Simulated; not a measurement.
# Single-point calculation, with input and output: TiBe₂

The run: single-point calculation of TiBe₂ (Fd-3m, 6 atoms in the cell). Method and program: DFT PBE, scalar-relativistic, plane waves, PAW, spin-polarised.

The structure derives from a Materials Project entry. Figures and captions count atoms from 1; the log counts them from 0 in places.

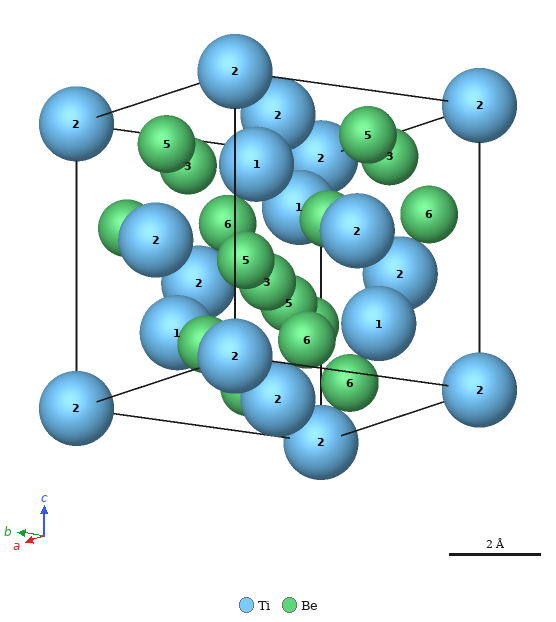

*The input geometry (spheres-only view of the cell 4 times as large as that of the calculation, set on its symmetry axes, seen at an oblique angle; atoms are numbered from 1 in the order of the input). An atom can appear more than once, as a periodic image.*

**The input**
```yaml
crystal:
  lattice:
    - [0.0, 3.2188595323, 3.2188595323]
    - [3.2188595323, 0.0, 3.2188595323]
    - [3.2188595323, 3.2188595323, 0.0]
  atoms:
    - { symbol: Ti, position: [0.25, 0.25, 0.25], spin: 0.78 }
    - { symbol: Ti, position: [0.0, 0.0, 0.0], spin: 0.78 }
    - { symbol: Be, position: [0.625, 0.125, 0.625], spin: 0.01 }
    - { symbol: Be, position: [0.625, 0.625, 0.125], spin: 0.01 }
    - { symbol: Be, position: [0.125, 0.625, 0.625], spin: 0.01 }
    - { symbol: Be, position: [0.625, 0.625, 0.625], spin: 0.01 }
magnetization:
  spin_polarized: true
basis:
  ecutwfc: 500
  fft_grid_basis: typed
kpoints:
  mp_grid: { grid: [10, 10, 10] }
hamiltonian:
  xc: pbe
  pseudopotentials: { kind: paw }
scf:
  occupations: { method: gaussian, width: 0.05 }
  n_extra_bands: 8
output:
  forces: true
  stress: false
  eigenvalues: true
  bader: false
  write_density: false
  volumetric_format: npy
  populations: true
  band_densities:
    - { e_range: [-0.25, 0.25] }
    - { e_range: [-1.2, 0.0] }
    - { e_range: [0.0, 1.2] }
    - { e_range: [-8.44, -5.61] }
    - { e_range: [-5.61, -2.81] }
  dos:
    e_range: [-30, 8]
    de: 0.02
    method: { smearing: { sigma: 0.03, scheme: gaussian } }
    projected: { site_lists: { Be: [Be], Ti: [Ti] } }
checkpoint:
  read: start.run
  write: ck
  compress: false
  write_wavefunctions: false
  write_every: 100000
```

Run as:
```bash
dft run input.yaml --threads 2 --pin off --max-ram 4096MiB --backend cpu --events-out ev --progress --plain --runs-dir out
```

**Log**
```
Warning: checkpoint.read: spin seed differs: saved 8c9145bbfae0…, current 2773382269eb…; the loaded state replaces the seed-built initial guess (but the starting_ns of a DFT+U solve that opens without the state's occupation matrices), so the run may converge into the producing seed's basin, or, where the symmetry group that follows from this deck's starting moments and starting_ns does not hold the saved magnetisation, lose that magnetisation at its first build. Where atoms have moved since the state was saved, this difference can also decide whether moments are moved with them. A self-consistent run of this deck without the state starts from its starting moments and, under a DFT+U term, its starting_ns
scf.n_extra_bands = 8 over 16 filled bands (N_el = 32.0): the run solves 24 bands
Engine: dft, aarch64-unknown-linux-gnu
Pseudopotentials: kind: paw
Pseudopotential: Ti, paw, valence charge 12, recommended cutoff 420 eV (normal), Ti.paw
Pseudopotential: Be, paw, valence charge 2, recommended cutoff 420 eV (normal), Be.paw
Functional definition: PBE
  parameter kappa = 0.804
  parameter beta = 0.06672455060314922
  exchange = pbe_x(kappa = kappa, mu = beta*pi^2/3)
  correlation = pbe_c(beta = beta)
Crystal: 6 atoms, lattice volume = 66.702 Å³
Basis set: ecut = 500 eV, 1687 PW (Γ), exchange–correlation on 72×72×72 points (8 copies of the dense FFT grid, shifted against one another)
Bands: 24, of which v1, the nominal top of the filled ones, is band 16 counted from 1 (15 counted from 0)
Symmetry: 48 space group operations
Space group: Fd-3m (ITA 227), of the structure as read, at distance tolerance 4.1e-5 Å
Magnetic group: BNS 227.128 (UNI 1630), of the structure as read, at distance tolerance 4.1e-5 Å
k-points: 47 of 1000
Non-local potential: Ti, projectors of the file, l = 0: 3, l = 1: 2, l = 2: 3, l = 3: 1
Non-local potential: Be, projectors of the file, l = 0: 2, l = 1: 2, l = 2: 1
PAW form: soft (Blöchl's): semilocal exchange-correlation on the pseudo side does not see the compensation charge
PAW one-centre angular grid: Ti, 590 points (default); XC on 64 Gauss nodes
PAW one-centre angular grid: Be, 110 points (default); XC on 64 Gauss nodes
Initial density: read from a saved state, or passed on in memory by an earlier SCF of this step, an earlier step, the calling program or the single point that the run made first
Stability of the state it starts from, as read at its close in the collinear treatment: not read negative (Ritz values of 1 − χ₀K, real part plus size of imaginary part, from 0.62 to 0.63, by its mixing steps under the symmetry group of the SCF that read it); its run was given moments
Starting moments: Σ|m| = 1.6 μB on 6 of 6 sites; this step starts from the density that it was given
Initial wavefunctions: pseudopotential atomic-orbital guess
Functional: x = pbe(κ = 0.804, μ = 0.2195149727645171), c = pbe(β = 0.06672455060314922)
iter 1 solved again at ethr=8.34e-8 eV; its pass at ethr=3.10e-3 eV (dr2=2.67e-5 eV) is discarded
SCF iter   1: F=—  HF=-5371.552198 eV  |F-HF|=—  |Δ(HF+E_count)|=         —  Δρ=9.60e-8 (↑9.60e-8 ↓7.04e-8)  dr2=1.78e-11  dr2_m=2.10e-12  M=2.249 μB ∫|m|=2.281 μB  β_m=0.30  ethr=8.34e-8  ⟨swp⟩=2.4  Hψ=14832  notcnv=0
eigensolver tolerance schedule: the retry pair's looser diagonalisation over-reported the residual by 1500149.34 of it (diagonalisation noise at an unbounded share of the residual, at the tolerance the schedule requests for it); recorded, not acted on — ethr = c·dr2/N_el stays at c = 1.0e-1
preconditioner: auto → Kerker (q_TF=auto, 2.414 Å⁻¹)  [metal: Δε(μ)=0.019 eV  Ē_g=5.087 eV  σ=0.050 eV  W_gap=0.21  n_scr=14 (ndim 8)  ℏωp=18.2 eV  f_vac=0.000  D(μ)=2.58/eV (n_scr^D=14)]
spin=Collinear: Kerker preconditioning applied to the charge; magnetization (m = ρ↑ − ρ↓) channel mixes plain (no charge-response kernel on spin).
SCF iter   2: F=-5371.552198 eV  HF=-5371.552198 eV  |F-HF|=0.00e0  |Δ(HF+E_count)|=   1.04e-9  Δρ=6.91e-8 (↑6.91e-8 ↓5.25e-8)  dr2=2.81e-12  dr2_m=1.79e-12  M=2.249 μB ∫|m|=2.281 μB  ethr=1.00e-12  ⟨swp⟩=4.4  Hψ=6279  notcnv=0
SCF 1 converged in 2 iterations: F = -5371.552198 eV  dr2 = 2.81e-12
  greatest PAW one-centre occupation: 0.999 electrons in one spin orbital (limit 2), on the Ti atom at site 1 (counted from 0), in its partial waves of l = 0
SCF converged after 2 iterations
Magnetization: 2.2486 μB (17.1243 up, 14.8757 down)
Absolute magnetization: 2.2814 μB (∫|ρ↑−ρ↓|, with the PAW one-centre terms)
Spin contamination: 0.0266 ħ² per cell (⟨S²⟩ above its minimum at these occupations)
Per-site moments (μB) at R_I (Å): [(0.7767902567809672, 1.100936648779478), (0.7767902567809677, 1.100936648779478), (0.012792701513893064, 0.9388819287277191), (0.012792701513893013, 0.9388819287277191), (0.012792701513893012, 0.9388819287277191), (0.012792701513892881, 0.9388819287277191)]
Free energy (F): -5371.552198 eV
Harris-Foulkes:  -5371.552198 eV  (|F-HF|=0.00e0)
Internal energy: -5371.548968 eV  (E = F + TS)
E sigma→0 (E₀):  -5371.550583 eV
Entropy (-TS):   -0.003230 eV (-0.538 meV/atom)
Fermi energy:    10.098906 eV
--- Per-component energies (eV) ---
  E_band       = -335.573817
  E_kinetic    = 626.538048
  E_local      = -2114.570675  (includes V_loc(G=0)·N_el)
  E_nonlocal   = 34.141604
  E_hartree    = 896.532085
  E_xc         = -273.963793
  E_vxc        = -327.010019  (∫ρ·V_xc dr)
  E_paw        = -2333.745648  (= ΣΔE_a)
  E_vpaw       = -347.737166  (= ΣTr[D̂ρ^β])
  E_aug_tail   = 0.000174  (compensation charges beyond the density's cutoff)
  E_ewald      = -2206.480763
  E_smearing   = -0.003230  (= −TS)
  E_closure    = -0.000000  (closes the sum)
  Σ components = -5371.552198   (vs F -5371.552198, Δ=0.00e0)
--- Forces (eV/Å), atoms counted from 1 ---
  atom   1  Ti    -0.00000000     0.00000000    -0.00000000
  atom   2  Ti     0.00000000    -0.00000000    -0.00000000
  atom   3  Be     0.00000000    -0.00000000     0.00000000
  atom   4  Be     0.00000000    -0.00000000    -0.00000000
  atom   5  Be     0.00000000    -0.00000000    -0.00000000
  atom   6  Be     0.00000000    -0.00000000    -0.00000000
  max |Σ_I F_I| component: 9.25e-18 eV/Å
--- Band table (eV; the first three rows and the last of 94) ---
  k-point 0 ↑: bands = ["-46.6374", "-46.5022", "-22.9933", "-22.9933", "-22.9933", "-22.7251", "-22.7251", "-22.7251", "1.6831", "7.7470", "8.1044", "8.1044", "8.1044", "8.1063", "8.1063", "9.0492", "9.0492", "9.0492", "12.8728", "12.8728", "14.9135", "14.9135", "14.9135", "14.9823"]
  k-point 1 ↑: bands = ["-46.6350", "-46.5047", "-22.9968", "-22.9968", "-22.9935", "-22.7257", "-22.7217", "-22.7217", "1.7828", "7.4060", "7.9396", "8.0372", "8.0372", "8.1733", "8.1733", "9.1251", "9.1251", "9.3929", "12.8459", "12.8459", "14.2524", "14.7498", "14.7498", "15.2273"]
  k-point 2 ↑: bands = ["-46.6281", "-46.5117", "-23.0054", "-23.0054", "-22.9938", "-22.7274", "-22.7133", "-22.7133", "2.0765", "6.6270", "7.7692", "7.8966", "7.8966", "8.3661", "8.3661", "9.2818", "9.2818", "9.9144", "12.7531", "12.7531", "13.2982", "14.2688", "14.2688", "15.4235"]
  k-point 46 ↓: bands = ["-45.8548", "-45.8548", "-22.3258", "-22.3258", "-22.1386", "-22.1386", "-21.9483", "-21.9483", "4.6888", "4.6888", "6.6217", "6.6217", "9.3530", "9.3530", "10.3328", "10.3328", "11.1371", "11.1371", "11.8993", "11.8993", "12.6042", "12.6042", "14.4419", "14.4419"]
--- Löwdin populations: 6 sites ---
  site symbol       q [e]    m [muB]
     0     Ti     12.3631     1.0394
     1     Ti     12.3631     1.0394
     2     Be      1.1033     0.0066
     3     Be      1.1033     0.0066
     4     Be      1.1033     0.0066
     5     Be      1.1033     0.0066
  spilling = 0.089396 (of n_electrons = 32.000000)
--- Band densities, each state counted as filled ---
  window                                       electrons  max residual (eV)  cut levels
  e_range: [-0.25, 0.25]             0.784000 + 0.751000             2.9e-4           0
  e_range: [-1.2, 0]                 3.265000 + 1.763000             4.8e-6           0
  e_range: [0, 1.2]                  1.196000 + 2.942000             2.9e-4           0
  e_range: [-8.44, -5.61]            1.055000 + 0.965000             4.4e-6           0
  e_range: [-5.61, -2.81]            2.100000 + 1.878000             4.6e-6           0
```

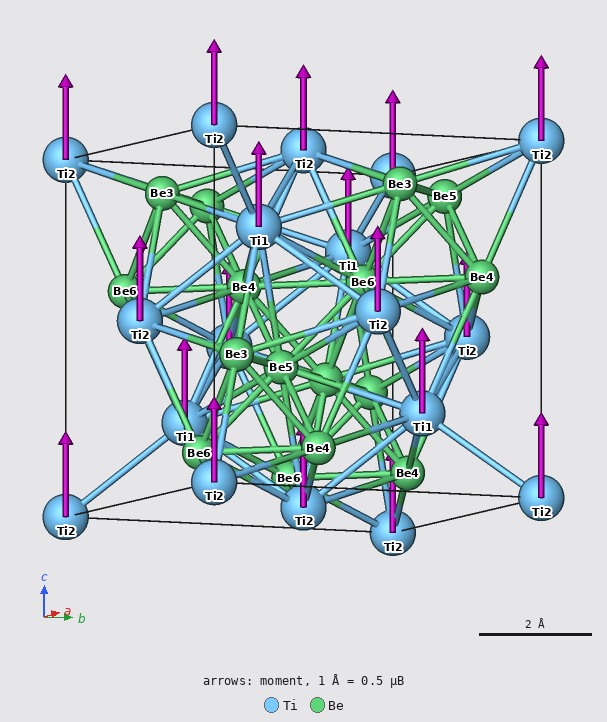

*Magnetic moments of the sites as pink arrows (ball-and-stick view of the cell 4 times as large as that of the calculation, set on its symmetry axes, seen at an oblique angle; atoms are numbered from 1 in the order of the input); small moments hardly show. The run is collinear, so the axis drawn is arbitrary.*

Site moments: Ti1, Ti2 (0.78 μB). They are counted near the atoms and needn't add up to the moment of the cell.

**Summary**

- outcome: converged
- space group (tolerance 0.01 Å): Fd-3m (227)
- electrons treated: 32
- free energy: −5371.5522 eV
- Fermi energy: 10.099 eV
- gap on the k-point mesh: none (metallic)
- net moment of the cell: 2.25 μB
- integrated absolute moment: 2.28 μB
- largest force (length of the vector): under 0.001 eV/Å
- hardware: 2 threads of Arm Neoverse N1, 98 GiB of memory available, shared host
- wall time: 10 s (CPU time 19 s)
- peak memory: 0.46 GiB

The program warns: the state was not tested for a lower one.
